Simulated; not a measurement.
# AlTlS3: what a guessed cell relaxes into

Aim: relax a trial structure of AlTlS3 and see where it ends.

Program: an electronic-structure code. Level of theory: DFT PBE, scalar-relativistic, plane waves, PAW. These are calculated values, not measurements.

### Step 1. The structure to begin with

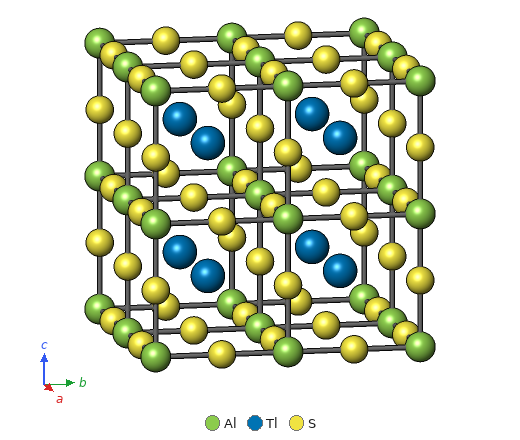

The starting structure, seen slightly off an axis (aluminium green, thallium blue, sulfur yellow). 2×2×2 cells are drawn. Atoms on the faces are drawn again on the opposite ones.

Structure file:

```
Al Tl S
1.0
     4.67252    0.00000    0.00000
     0.00000    4.67252    0.00000
     0.00000    0.00000    4.67252
Al Tl S
1 1 3
Direct
  0.00000 0.00000 0.00000
  0.50000 0.50000 0.50000
  0.50000 0.00000 0.00000
  0.00000 0.50000 0.00000
  0.00000 0.00000 0.50000
```

A structure generator made this guess: species swapped into a database cell of RbCuBr3 (Pm-3m, No. 221), with Tl on the Rb sites, Al on the Cu sites and S on the Br sites. Its size is a rough estimate.

### Step 2. The guess as it stands, on a coarse mesh

The input, input.yaml:

```yaml
crystal:
  lattice:
    - [4.67251571, 0.0, 0.0]
    - [0.0, 4.67251571, 0.0]
    - [0.0, 0.0, 4.67251571]
  atoms:
    - { symbol: Al, position: [0.0, 0.0, 0.0] }
    - { symbol: Tl, position: [0.5, 0.5, 0.5] }
    - { symbol: S, position: [0.5, 0.0, 0.0] }
    - { symbol: S, position: [0.0, 0.5, 0.0] }
    - { symbol: S, position: [0.0, 0.0, 0.5] }
basis:
  ecutwfc: 420
kpoints:
  mp_grid: { grid: [4, 4, 4] }
hamiltonian:
  xc: pbe
scf:
  occupations: { method: gaussian, width: 0.1 }
  lower_state_search: "off"
output:
  forces: true
  stress: true
  eigenvalues: true
```

Run with:

```sh
$ dft run input.yaml --threads 1 --pin off --max-ram 2560MiB --backend cpu --events-out ev --progress --plain --runs-dir out
```

The log of the run (excerpt; [...] marks lines left out):

```text
Warning: RAYON_NUM_THREADS=1 ignored (pool sized by the plan → 1); use --threads N
[...]
Pseudopotentials: kind: paw
Pseudopotential: Al, paw, valence charge 3, recommended cutoff 420 eV (normal), Al.paw
Pseudopotential: Tl, paw, valence charge 13, recommended cutoff 420 eV (normal), Tl.paw
Pseudopotential: S, paw, valence charge 6, recommended cutoff 420 eV (normal), S.paw
Functional definition: PBE
[...]
Crystal: 5 atoms, lattice volume = 102.012 Å³
Basis set: ecut = 420 eV, 1935 PW (Γ), exchange–correlation on 64×64×64 points (8 copies of the dense FFT grid, shifted against one another)
Bands: 22, of which v1, the nominal top of the filled ones, is band 17 counted from 1 (16 counted from 0)
Symmetry: 48 space group operations
[...]
SCF converged after 6 iterations
Free energy (F): -14688.835853 eV
[...]
E sigma→0 (E₀):  -14688.811749 eV
Entropy (-TS):   -0.048208 eV (-9.642 meV/atom)
Fermi energy:    6.698363 eV
[...]
--- Forces (eV/Å), atoms counted from 1 ---
  atom   1  Al    -0.00000000     0.00000000    -0.00000000
  atom   2  Tl     0.00000000     0.00000000     0.00000000
  atom   3  S     -0.00000000    -0.00000000     0.00000000
  atom   4  S      0.00000000    -0.00000000    -0.00000000
  atom   5  S      0.00000000     0.00000000     0.00000000
[...]
--- Stress (GPa, compression-positive) ---
        3.813229       0.000000       0.000000
       -0.000000       3.813229       0.000000
        0.000000       0.000000       3.813229
  P = ⅓ Tr σ = 3.8132 GPa (38.132 kbar)
--- Band table (eV; the first three rows and the last of 10) ---
[... band rows left out ...]
[...]
```

Wall time 1.6 s (1 thread of Arm Neoverse V1, shared host); peak memory 0.28 GiB.

From the probe: pressure 3.8 GPa, largest force 0.00 eV/Å, gap on this mesh none (metal). The relaxation goes to the converged mesh at once.

### Step 3. Full relaxation

input.yaml, as its differences from that of step 2:

```diff
@@ -14,3 +14,3 @@
 kpoints:
-  mp_grid: { grid: [4, 4, 4] }
+  mp_grid: { grid: [8, 8, 8] }
 hamiltonian:
@@ -19,3 +19,2 @@
   occupations: { method: gaussian, width: 0.1 }
-  lower_state_search: "off"
 output:
@@ -24 +23,10 @@
   eigenvalues: true
+  write_density: true
+  write_potential: true
+  elf: true
+  volumetric_format: npy
+relax:
+  adjacent_minimum: "off"
+  f_tol: 0.01
+  max_steps: 80
+  cell: { stress_tol: 0.05 }
```

Run with:

```sh
$ dft run input.yaml --threads 1 --pin off --max-ram 2560MiB --backend cpu --events-out ev --progress --plain --runs-dir out
```

The log of the run:

```text
Warning: RAYON_NUM_THREADS=1 ignored (pool sized by the plan → 1); use --threads N
Engine: dft, aarch64-unknown-linux-gnu
[... 5 set-up lines as earlier in the session ...]
  parameter kappa = 0.804
  parameter beta = 0.06672455060314922
  exchange = pbe_x(kappa = kappa, mu = beta*pi^2/3)
  correlation = pbe_c(beta = beta)
Crystal: 5 atoms, lattice volume = 102.012 Å³
Basis set: ecut = 420 eV, 1935 PW (Γ), exchange–correlation on 64×64×64 points (8 copies of the dense FFT grid, shifted against one another)
Bands: 22, of which v1, the nominal top of the filled ones, is band 17 counted from 1 (16 counted from 0)
[... 1 set-up line as earlier in the session ...]
Space group: Pm-3m (ITA 221), of the structure as read, at distance tolerance 4.7e-5 Å
k-points: 35 of 512
Non-local potential: Al, projectors of the file, l = 0: 2, l = 1: 2, l = 2: 1
Non-local potential: Tl, projectors of the file, l = 0: 2, l = 1: 2, l = 2: 2, l = 3: 1
Non-local potential: S, projectors of the file, l = 0: 2, l = 1: 2, l = 2: 2
PAW form: soft (Blöchl's): semilocal exchange-correlation on the pseudo side does not see the compensation charge
PAW one-centre angular grid: Al, 110 points (default); XC on 64 Gauss nodes
PAW one-centre angular grid: Tl, 590 points (default); XC on 64 Gauss nodes
PAW one-centre angular grid: S, 110 points (default); XC on 64 Gauss nodes
Initial density: superposition of atomic densities (neutral atoms: chi_scale 0, normalization atom), corrected by the library's trained network
Initial wavefunctions: pseudopotential atomic-orbital guess
Functional: x = pbe(κ = 0.804, μ = 0.2195149727645171), c = pbe(β = 0.06672455060314922)
SCF iter   1: F=—  HF=-14688.934096 eV  |F-HF|=—  |Δ(HF+E_count)|=         —  Δρ=2.92e-3  dr2=1.51e-2  ethr=1.77e-3  ⟨swp⟩=7.4  Hψ=4071  notcnv=0
preconditioner: auto → Kerker (q_TF=auto, 2.272 Å⁻¹)  [metal: Δε(μ)=0.029 eV  Ē_g=10.327 eV  σ=0.100 eV  W_gap=0.16  n_scr=18 (ndim 8)  ℏωp=21.4 eV  f_vac=0.000  D(μ)=4.87/eV (n_scr^D=32)]
SCF iter   2: F=—  HF=-14688.930270 eV  |F-HF|=—  |Δ(HF+E_count)|=   3.83e-3  Δρ=1.94e-3  dr2=6.37e-3  ethr=4.45e-5  ⟨swp⟩=1.2  Hψ=1097  notcnv=0
SCF iter   3: F=—  HF=-14688.928296 eV  |F-HF|=—  |Δ(HF+E_count)|=   1.97e-3  Δρ=4.15e-4  dr2=2.19e-4  ethr=1.87e-5  ⟨swp⟩=2.2  Hψ=1258  notcnv=0
SCF iter   4: F=—  HF=-14688.928271 eV  |F-HF|=—  |Δ(HF+E_count)|=   2.46e-5  Δρ=1.78e-4  dr2=5.62e-5  ethr=6.43e-7  ⟨swp⟩=2.2  Hψ=1246  notcnv=0
SCF iter   5: F=—  HF=-14688.928469 eV  |F-HF|=—  |Δ(HF+E_count)|=   1.98e-4  Δρ=3.13e-5  dr2=1.52e-6  ethr=1.65e-7  ⟨swp⟩=2.1  Hψ=1173  notcnv=0
SCF iter   6: F=—  HF=-14688.928470 eV  |F-HF|=—  |Δ(HF+E_count)|=   7.21e-7  Δρ=8.15e-6  dr2=1.17e-7  ethr=4.48e-9  ⟨swp⟩=2.8  Hψ=1499  notcnv=0
SCF iter   7: F=-14688.928470 eV  HF=-14688.928470 eV  |F-HF|=3.08e-9  |Δ(HF+E_count)|=   4.19e-8  Δρ=2.16e-6  dr2=6.84e-9  ethr=2.94e-10  ⟨swp⟩=9.5  Hψ=4931  notcnv=0
SCF 1 converged in 7 iterations: F = -14688.928470 eV  dr2 = 6.84e-9
relax step   1: F+E_penalty+E_count = -14688.92846969 eV  Δ(F+E_penalty+E_count) = +0.000e0 eV  max|allowed force component| = 2.609e-29 eV/Å  Δτ_max = 0.0000 Å  P = +3.699 GPa  Ω = 102.012 Å³  (7 SCF iters, dr2 threshold 1.00e-7 eV, accepted)
Crystal: 5 atoms, lattice volume = 106.082 Å³
Basis set: ecut = 420 eV, 2103 PW (Γ), exchange–correlation on 64×64×64 points (8 copies of the dense FFT grid, shifted against one another)
Initial density: handed on by an earlier stage of this run
Initial wavefunctions: those handed on with the density
iter 1 solved again at ethr=1.12e-5 eV; its pass at ethr=3.10e-3 eV (dr2=3.80e-3 eV) is discarded
SCF iter   1: F=—  HF=-14688.989919 eV  |F-HF|=—  |Δ(HF+E_count)|=         —  Δρ=1.69e-3  dr2=3.84e-3  ethr=1.12e-5  ⟨swp⟩=1.1  Hψ=4346  notcnv=0
preconditioner: auto → Kerker (q_TF=auto, 2.257 Å⁻¹)  [metal: Δε(μ)=0.024 eV  Ē_g=10.145 eV  σ=0.100 eV  W_gap=0.13  n_scr=18 (ndim 8)  ℏωp=21.0 eV  f_vac=0.000  D(μ)=5.06/eV (n_scr^D=32)]
SCF iter   2: F=—  HF=-14688.988819 eV  |F-HF|=—  |Δ(HF+E_count)|=   1.10e-3  Δρ=1.02e-3  dr2=1.64e-3  ethr=1.12e-5  ⟨swp⟩=1.0  Hψ=770  notcnv=0
SCF iter   3: F=—  HF=-14688.988212 eV  |F-HF|=—  |Δ(HF+E_count)|=   6.06e-4  Δρ=1.72e-4  dr2=7.57e-5  ethr=4.82e-6  ⟨swp⟩=2.3  Hψ=1301  notcnv=0
SCF iter   4: F=—  HF=-14688.988256 eV  |F-HF|=—  |Δ(HF+E_count)|=   4.34e-5  Δρ=4.71e-5  dr2=8.36e-6  ethr=2.23e-7  ⟨swp⟩=2.5  Hψ=1243  notcnv=0
iter 5 did not close the SCF: its close was put off for the readings that it lacked (scf_convergence_deferred on its scf_iter line)
SCF iter   5: F=-14688.988255 eV  HF=-14688.988255 eV  |F-HF|=9.48e-9  |Δ(HF+E_count)|=   1.27e-6  Δρ=1.66e-5  dr2=3.93e-7  ethr=2.46e-8  ⟨swp⟩=2.0  Hψ=1236  notcnv=0
SCF iter   6: F=-14688.988255 eV  HF=-14688.988255 eV  |F-HF|=1.16e-9  |Δ(HF+E_count)|=   1.22e-7  Δρ=3.40e-6  dr2=1.63e-8  ethr=1.16e-9  ⟨swp⟩=6.1  Hψ=5084  notcnv=0
SCF 2 converged in 6 iterations: F = -14688.988255 eV  dr2 = 1.63e-8
relax step   2: F+E_penalty+E_count = -14688.98825472 eV  Δ(F+E_penalty+E_count) = -5.979e-2 eV  max|allowed force component| = 4.615e-30 eV/Å  Δτ_max = 0.0000 Å  P = +1.142 GPa  Ω = 106.082 Å³  energy of the carried Pulay correction = -5.869e-4 eV  (6 SCF iters, dr2 threshold 5.00e-7 eV, accepted)
Crystal: 5 atoms, lattice volume = 108.006 Å³
iter 1 solved again at ethr=1.97e-6 eV; its pass at ethr=3.10e-3 eV (dr2=6.68e-4 eV) is discarded
SCF iter   1: F=—  HF=-14688.995705 eV  |F-HF|=—  |Δ(HF+E_count)|=         —  Δρ=7.42e-4  dr2=7.15e-4  ethr=1.97e-6  ⟨swp⟩=2.0  Hψ=4477  notcnv=0
preconditioner: auto → Kerker (q_TF=auto, 2.250 Å⁻¹)  [metal: Δε(μ)=0.011 eV  Ē_g=10.069 eV  σ=0.100 eV  W_gap=0.06  n_scr=18 (ndim 8)  ℏωp=20.8 eV  f_vac=0.000  D(μ)=5.04/eV (n_scr^D=32)]
SCF iter   2: F=—  HF=-14688.995497 eV  |F-HF|=—  |Δ(HF+E_count)|=   2.08e-4  Δρ=4.41e-4  dr2=2.95e-4  ethr=1.97e-6  ⟨swp⟩=1.0  Hψ=770  notcnv=0
SCF iter   3: F=—  HF=-14688.995372 eV  |F-HF|=—  |Δ(HF+E_count)|=   1.25e-4  Δρ=7.42e-5  dr2=1.43e-5  ethr=8.69e-7  ⟨swp⟩=2.1  Hψ=1274  notcnv=0
SCF iter   4: F=—  HF=-14688.995369 eV  |F-HF|=—  |Δ(HF+E_count)|=   2.04e-6  Δρ=2.01e-5  dr2=1.22e-6  ethr=4.22e-8  ⟨swp⟩=2.5  Hψ=1227  notcnv=0
iter 5 did not close the SCF: its close was put off for the readings that it lacked (scf_convergence_deferred on its scf_iter line)
SCF iter   5: F=-14688.995369 eV  HF=-14688.995369 eV  |F-HF|=3.40e-9  |Δ(HF+E_count)|=   4.82e-8  Δρ=7.36e-6  dr2=9.13e-8  ethr=3.59e-9  ⟨swp⟩=2.1  Hψ=1141  notcnv=0
SCF iter   6: F=-14688.995369 eV  HF=-14688.995369 eV  |F-HF|=3.07e-9  |Δ(HF+E_count)|=   2.11e-8  Δρ=1.75e-6  dr2=7.50e-9  ethr=2.69e-10  ⟨swp⟩=6.0  Hψ=4862  notcnv=0
SCF 3 converged in 6 iterations: F = -14688.995369 eV  dr2 = 7.50e-9
relax step   3: F+E_penalty+E_count = -14688.99536946 eV  Δ(F+E_penalty+E_count) = -7.115e-3 eV  max|allowed force component| = 1.033e-29 eV/Å  Δτ_max = 0.0000 Å  P = +0.105 GPa  Ω = 108.006 Å³  energy of the carried Pulay correction = -8.564e-4 eV  (6 SCF iters, dr2 threshold 5.00e-7 eV, accepted)
Crystal: 5 atoms, lattice volume = 108.205 Å³
iter 1 solved again at ethr=1.87e-8 eV; its pass at ethr=3.10e-3 eV (dr2=6.37e-6 eV) is discarded
SCF iter   1: F=—  HF=-14688.995434 eV  |F-HF|=—  |Δ(HF+E_count)|=         —  Δρ=7.36e-5  dr2=6.59e-6  ethr=1.87e-8  ⟨swp⟩=2.0  Hψ=4157  notcnv=0
preconditioner: auto → Kerker (q_TF=auto, 2.250 Å⁻¹)  [metal: Δε(μ)=0.012 eV  Ē_g=10.063 eV  σ=0.100 eV  W_gap=0.07  n_scr=18 (ndim 8)  ℏωp=20.8 eV  f_vac=0.000  D(μ)=5.03/eV (n_scr^D=32)]
SCF iter   2: F=—  HF=-14688.995410 eV  |F-HF|=—  |Δ(HF+E_count)|=   2.40e-5  Δρ=4.42e-5  dr2=3.04e-6  ethr=1.87e-8  ⟨swp⟩=2.1  Hψ=1061  notcnv=0
SCF iter   3: F=—  HF=-14688.995409 eV  |F-HF|=—  |Δ(HF+E_count)|=   1.16e-6  Δρ=7.34e-6  dr2=1.29e-7  ethr=8.93e-9  ⟨swp⟩=2.1  Hψ=1281  notcnv=0
SCF iter   4: F=—  HF=-14688.995409 eV  |F-HF|=—  |Δ(HF+E_count)|=   9.39e-9  Δρ=3.05e-6  dr2=3.16e-8  ethr=3.80e-10  ⟨swp⟩=2.4  Hψ=1214  notcnv=0
iter 5 did not close the SCF: its close was put off for the readings that it lacked (scf_convergence_deferred on its scf_iter line)
SCF iter   5: F=-14688.995409 eV  HF=-14688.995409 eV  |F-HF|=4.97e-10  |Δ(HF+E_count)|=   3.19e-9  Δρ=9.75e-7  dr2=2.33e-9  ethr=9.29e-11  ⟨swp⟩=2.2  Hψ=1120  notcnv=0
SCF iter   6: F=-14688.995409 eV  HF=-14688.995409 eV  |F-HF|=1.64e-11  |Δ(HF+E_count)|=  2.67e-10  Δρ=2.49e-7  dr2=1.21e-10  ethr=6.86e-12  ⟨swp⟩=4.7  Hψ=4064  notcnv=0
SCF 4 converged in 6 iterations: F = -14688.995409 eV  dr2 = 1.21e-10
relax step   4: F+E_penalty+E_count = -14688.99540887 eV  Δ(F+E_penalty+E_count) = -3.941e-5 eV  max|allowed force component| = 1.496e-29 eV/Å  Δτ_max = 0.0000 Å  P = +0.003 GPa  Ω = 108.205 Å³  energy of the carried Pulay correction = -8.839e-4 eV  (6 SCF iters, dr2 threshold 2.75e-8 eV, accepted)
Initial wavefunctions: pseudopotential atomic-orbital guess (no wavefunctions were taken with the density)
iter 1 solved again at ethr=6.60e-7 eV; its pass at ethr=3.10e-3 eV (dr2=2.25e-4 eV) is discarded
SCF iter   1: F=—  HF=-14688.996416 eV  |F-HF|=—  |Δ(HF+E_count)|=         —  Δρ=6.14e-5  dr2=7.80e-7  ethr=6.60e-7  ⟨swp⟩=2.5  Hψ=5752  notcnv=0
SCF iter   2: F=—  HF=-14688.996396 eV  |F-HF|=—  |Δ(HF+E_count)|=   2.01e-5  Δρ=3.11e-5  dr2=1.42e-7  ethr=2.29e-9  ⟨swp⟩=2.0  Hψ=1365  notcnv=0
SCF iter   3: F=—  HF=-14688.996398 eV  |F-HF|=—  |Δ(HF+E_count)|=   1.35e-6  Δρ=6.60e-6  dr2=9.41e-9  ethr=4.19e-10  ⟨swp⟩=2.0  Hψ=1201  notcnv=0
SCF iter   4: F=—  HF=-14688.996398 eV  |F-HF|=—  |Δ(HF+E_count)|=   5.20e-8  Δρ=6.51e-7  dr2=4.20e-10  ethr=2.77e-11  ⟨swp⟩=3.0  Hψ=1514  notcnv=0
SCF iter   5: F=—  HF=-14688.996398 eV  |F-HF|=—  |Δ(HF+E_count)|=  1.64e-11  Δρ=1.99e-7  dr2=9.42e-11  ethr=1.24e-12  ⟨swp⟩=2.5  Hψ=1222  notcnv=0
SCF iter   6: F=-14688.996398 eV  HF=-14688.996398 eV  |F-HF|=1.09e-11  |Δ(HF+E_count)|=  1.46e-11  Δρ=7.05e-8  dr2=1.51e-11  ethr=1.00e-12  ⟨swp⟩=5.3  Hψ=3251  notcnv=0
SCF 5 converged in 6 iterations: F = -14688.996398 eV  dr2 = 1.51e-11
relax step   5: F+E_penalty+E_count = -14688.99639760 eV  Δ(F+E_penalty+E_count) = -9.887e-4 eV  max|allowed force component| = 1.183e-29 eV/Å  Δτ_max = 0.0000 Å  P = +0.009 GPa  Ω = 108.205 Å³  stress off target by 9.42e-3 GPa  SCF on the basis re-selected at this cell (its energy is not comparable with the rows above)  (6 SCF iters)
basis re-selected at this cell: Δ(F+E_penalty+E_count) = -9.887e-4 eV, ΔP = +0.006 GPa vs the last step (what re-selecting the basis moved, of the pressure what is left beyond the Pulay correction that the steps carried, after the strain that the cell walked since its last selection, with what the two solves' SCF thresholds leave and, on support functions, any second-order correction that the steps lacked; it is no measure of the basis error at this ecutwfc). This SCF's stress stands 9.42e-3 GPa from its target on what of the cell is left free (relax.cell.stress_tol is 5.00e-2 GPa) and its largest allowed force component is 1.18e-29 eV/Å (relax.f_tol is 1.00e-2 eV/Å): within both
SCF converged after 6 iterations
Free energy (F): -14688.996398 eV
Harris-Foulkes:  -14688.996398 eV  (|F-HF|=1.09e-11)
Internal energy: -14688.971257 eV  (E = F + TS)
E sigma→0 (E₀):  -14688.983827 eV
Entropy (-TS):   -0.025140 eV (-5.028 meV/atom)
Fermi energy:    5.916993 eV
--- Per-component energies (eV) ---
  E_band       = -8.575093
  E_kinetic    = 674.222763
  E_local      = -1317.765288  (includes V_loc(G=0)·N_el)
  E_nonlocal   = 412.743988
  E_hartree    = 470.982672
  E_xc         = -560.852868
  E_vxc        = -431.869486  (∫ρ·V_xc dr)
  E_paw        = -12430.067377  (= ΣΔE_a)
  E_vpaw       = -287.872406  (= ΣTr[D̂ρ^β])
  E_aug_tail   = 0.000037  (compensation charges beyond the density's cutoff)
  E_ewald      = -1938.235183
  E_smearing   = -0.025140  (= −TS)
  E_closure    = -0.000000  (closes the sum)
  Σ components = -14688.996398   (vs F -14688.996398, Δ=0.00e0)
--- Forces (eV/Å), atoms counted from 1 ---
  atom   1  Al    -0.00000000    -0.00000000     0.00000000
  atom   2  Tl    -0.00000000    -0.00000000    -0.00000000
  atom   3  S      0.00000000    -0.00000000     0.00000000
  atom   4  S     -0.00000000     0.00000000    -0.00000000
  atom   5  S     -0.00000000    -0.00000000    -0.00000000
  max |Σ_I F_I| component: 1.45e-29 eV/Å
--- Stress (GPa, compression-positive) ---
        0.009423       0.000000      -0.000000
        0.000000       0.009423      -0.000000
       -0.000000      -0.000000       0.009423
  P = ⅓ Tr σ = 0.0094 GPa (0.094 kbar)
--- Band table (eV; the first three rows and the last of 35) ---
  k-point 0: bands = ["-7.4200", "-5.0958", "-5.0958", "-3.6480", "-3.6480", "-3.6480", "-3.5760", "-3.5760", "1.3737", "1.3737", "1.3737", "2.3083", "5.3285", "5.3285", "5.3285", "5.5329", "5.5329", "5.5329", "6.9066", "11.8252", "11.8252", "11.8252"]
  k-point 1: bands = ["-7.3584", "-5.1886", "-5.0819", "-3.6528", "-3.6528", "-3.6477", "-3.5911", "-3.5827", "1.2332", "1.4344", "1.4344", "2.5603", "5.1737", "5.2115", "5.2115", "5.2720", "5.4995", "5.4995", "7.4890", "11.8595", "11.8635", "11.9438"]
  k-point 2: bands = ["-7.1833", "-5.4425", "-5.0471", "-3.6641", "-3.6641", "-3.6471", "-3.6289", "-3.5941", "1.1412", "1.5979", "1.5979", "2.6940", "4.8083", "4.8083", "5.0698", "5.1432", "5.5603", "5.5603", "8.4614", "10.7575", "11.7922", "11.7922"]
  k-point 34: bands = ["-5.8324", "-5.8324", "-5.8324", "-3.6206", "-3.6206", "-3.5389", "-3.5389", "-3.5389", "-1.4689", "2.2201", "2.3197", "2.3197", "2.3197", "4.9894", "4.9894", "6.6719", "6.6719", "6.6719", "10.7729", "10.7729", "10.7729", "12.7910"]
--- Relaxed structure (4 steps of the walk, 4 accepted, 1 SCFs on fresh bases) ---
  F+E_penalty+E_count = -14688.99639760 eV   max|allowed force component| = 1.183e-29 eV/Å   (the final SCF, on the basis selected at the relaxed cell)
  cell:  # Å, volume = 108.2048 Å³
    - [4.765212134594613, -1.3521633151218718e-33, 0.0]
    - [-1.3521633151218718e-33, 4.765212134594613, 6.419766481290786e-35]
    - [-6.419766481290786e-35, 6.419766481290786e-35, 4.765212134594613]
  atoms:
    - { symbol: Al, position: [3.434855482369161e-36, 3.756873183686947e-37, -6.010997094219479e-37] }
    - { symbol: Tl, position: [0.5, 0.5, 0.5] }
    - { symbol: S, position: [0.5, 5.903657860254521e-37, 2.5761416118479583e-37] }
    - { symbol: S, position: [6.869710964875025e-36, 0.5, 1.5456849670951084e-36] }
    - { symbol: S, position: [1.0304566447300528e-35, 2.0931150596017083e-36, 0.5] }
```

Wall time 26 s (1 thread of Arm Neoverse V1, shared host); peak memory 0.34 GiB.

Relaxation path:

```
step  E - E(step 1) (eV/cell)  largest force component (eV/Å)  pressure (GPa)  volume (Å³)
   1                   0.0000                          0.0000            3.70       102.01
   2                  -0.0598                          0.0000            1.14       106.08
   3                  -0.0669                          0.0000            0.10       108.01
   4                  -0.0669                          0.0000            0.00       108.20
   5                  -0.0679                          0.0000            0.01       108.20
```

Step 1 is the start. Step 5 repeats the geometry before it on a plane-wave basis chosen anew for that cell, so its energy need not be comparable with the rows above.

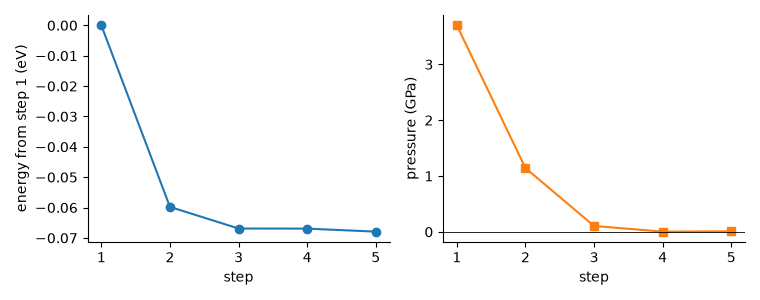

Energy and pressure along the relaxation.

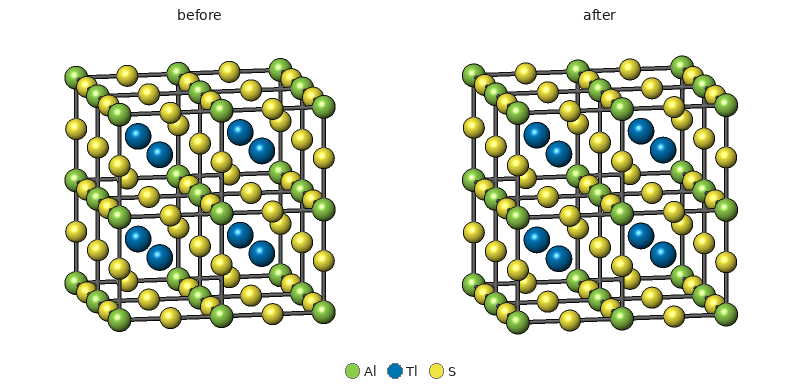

The structure before (left) and after (right) the relaxation, drawn at the same scale.

|  | before | after | change |
| --- | --- | --- | --- |
| a (Å) | 4.673 | 4.765 | +2.0 % |
| b (Å) | 4.673 | 4.765 | +2.0 % |
| c (Å) | 4.673 | 4.765 | +2.0 % |
| volume (Å³/atom) | 20.40 | 21.64 | +6.1 % |
| shortest distance (Å) | 2.336 | 2.383 | +2.0 % |
| space group (0.01 Å) | Pm-3m | Pm-3m | same |

The run keeps the 48 symmetry operations of the start, so it could not have lowered the symmetry.

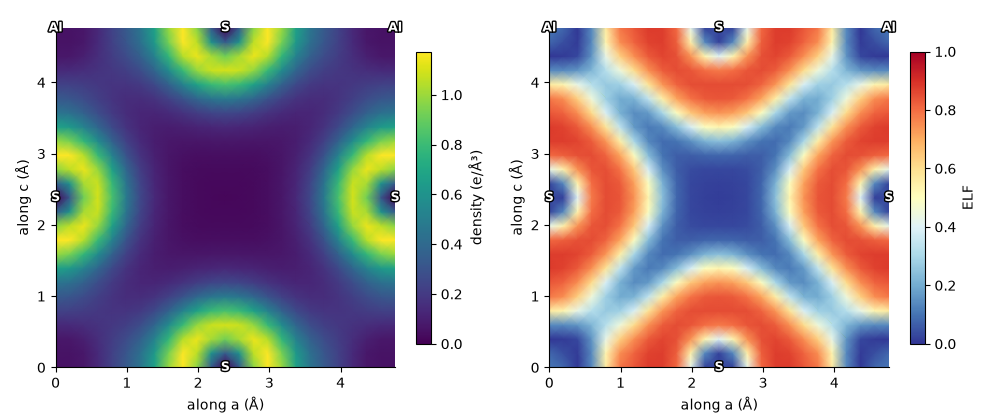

Density (left) and ELF (right) in a lattice plane of the grid's cell (edges 4.77 and 4.77 Å, at 0.000 of the third edge), which holds Al and S. Only atoms in the plane are labelled. Both are smooth fields of the valence electrons: close to the nuclei they are not physical.

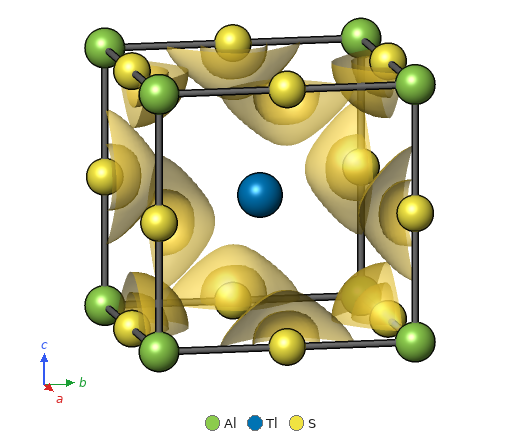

Surface of ELF = 0.82, drawn in one cell.

Outside the cores ELF peaks at 0.88 in the shell around S, 1.0 Å from S.

(Part 1 of 2 ends here.)
